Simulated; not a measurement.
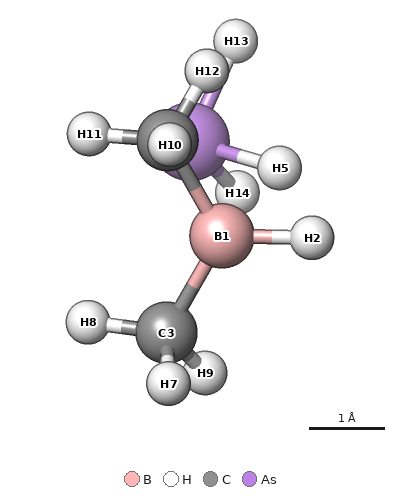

Fig. 1: The structure as given in the input (ball-and-stick view, seen at an oblique angle; atoms are numbered from 1 in the order of the input). Bond lengths as drawn: As–H 1.52 Å, B–C 1.56 Å, B–H 1.21 Å and C–H 1.09 to 1.10 Å.

**Single-point calculation of C₂H₁₀AsB**

System: C₂H₁₀AsB.
Method: RKS PBE-D4/STO-3G.

The geometry is the reactant side of a reaction. The reaction was set up to form B1–As6 and H2–H5 and to break B1–H2 and H5–As6 (atoms counted from 1 in the order of the input); sticks are drawn by distance alone. The geometry comes from this level: PBE0-D4/def2-TZVP.

**Input**
```yaml
crystal:
  periodic: [false, false, false]
  atoms:
    - {symbol: B, position_ang: [-0.783938, 0.678438, 0.267462]}
    - {symbol: H, position_ang: [-1.458003, 0.985156, -0.683345]}
    - {symbol: C, position_ang: [0.414732, 1.601688, 0.644239]}
    - {symbol: C, position_ang: [-1.239741, -0.540718, 1.126120]}
    - {symbol: H, position_ang: [0.337009, -0.656475, -1.780501]}
    - {symbol: As, position_ang: [1.528579, -1.490621, -1.325696]}
    - {symbol: H, position_ang: [-0.024775, 2.481161, 1.140979]}
    - {symbol: H, position_ang: [1.133786, 1.164550, 1.340264]}
    - {symbol: H, position_ang: [0.941944, 2.004342, -0.224839]}
    - {symbol: H, position_ang: [-2.078238, -0.179610, 1.742544]}
    - {symbol: H, position_ang: [-0.483725, -0.932904, 1.809690]}
    - {symbol: H, position_ang: [-1.658906, -1.357699, 0.532642]}
    - {symbol: H, position_ang: [1.014142, -2.714906, -2.068775]}
    - {symbol: H, position_ang: [2.357333, -1.042502, -2.520783]}
basis:
  gaussian: {orbitals: STO-3G}
hamiltonian: {xc: pbe, dispersion: d4}
```

Run on 8 threads of Intel Xeon @ 2.50GHz, 180 GiB of memory available, shared host.

Launch command:
```bash
dft run in.yaml --threads 8 --pin off --events-out ev --progress --plain --max-ram 19148MiB
```

**What the program printed**
```
Functional definition: PBE
  name "PBE"
  cite "Perdew, Burke & Ernzerhof, Phys. Rev. Lett. 77, 3865 (1996) doi:10.1103/PhysRevLett.77.3865"
  parent pbe
  parameter kappa = 0.804
  parameter beta = 0.06672455060314922
  exchange = pbe_x(kappa = kappa, mu = beta*pi^2/3)
  correlation = pbe_c(beta = beta)
521 factors; integrals over basis functions are off by at most 8.1e-5 eV
mean field evaluation 1: about -63016.0584 eV, gradient 1.1e1 eV
mean field evaluation 2: about -63016.1347 eV, gradient 9.4e0 eV
mean field evaluation 4: about -63016.4086 eV, gradient 1.9e-1 eV
mean field evaluation 8: about -63016.2821 eV, gradient 1.4e-3 eV
mean field -63016.28208585 eV, -2315.8056526849 hartree, gradient 5.2e-5 eV, S^2 0.000000; 0 other end points of the search recorded, 0 dependent functions left out
reference -63016.28211273 eV, -2315.8056536728 hartree; 30, 30 occupied and 13, 13 virtual orbitals, 521 factors
Total energy: -63016.52007370 eV, -2315.8143985771 hartree
```

**Summary**

```json
{"quantity": "outcome", "value": "converged"}
{"quantity": "total energy", "value": "−63016.5201 eV"}
{"quantity": "mean-field energy", "value": "−63016.2821 eV"}
{"quantity": "dispersion energy", "value": "−0.2380 eV"}
{"quantity": "SCF solution under orbital rotations", "value": "stable"}
{"quantity": "wall time", "value": "1.1 s (CPU time 3.5 s)"}
{"quantity": "peak memory", "value": "0.55 GiB"}
```
